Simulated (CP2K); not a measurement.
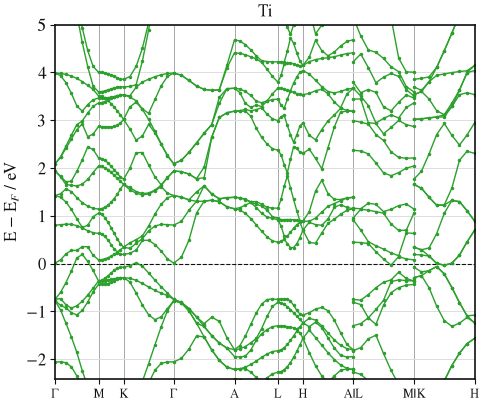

Band structure. Energies are counted from the Fermi level.

System: Ti, space group P6/mmm, 3 atoms in the cell; a = 4.567 Å, c = 2.826 Å (hexagonal axes).

Computed with CP2K 2026.2: r2SCAN, POTENTIAL_UZH Ti GTH-SCAN-q12; TZVP-MOLOPT-SCAN-GTH basis, no spin polarisation, no spin-orbit coupling, 7×7×9 k mesh, Fermi-Dirac smearing of 0.05 eV.

Q: Is there a gap at the Fermi level?

A: A metal: bands cross the Fermi level along this path.

Q: Which levels at H lie nearest to the Fermi level?

A: At H the nearest levels lie 1.08 eV below and 0.70 eV above the Fermi level.

The basis of atomic orbitals isn't converged, which shifts gaps and empty levels. The k mesh is thin for a metal, so its Fermi level is uncertain. This isn't the form of Ti at room conditions, which is hcp. Bands are joined in order of energy, so crossings between the computed points show as kinks or gaps.

The r2SCAN band structure behind this (3 atoms in its input) took 4.1 min of wall time on one thread of Arm Neoverse V2. Launch command: `OMP_NUM_THREADS=1 cp2k.psmp -i ti_bands.inp -o ti_bands.out`. The host was shared with other jobs.
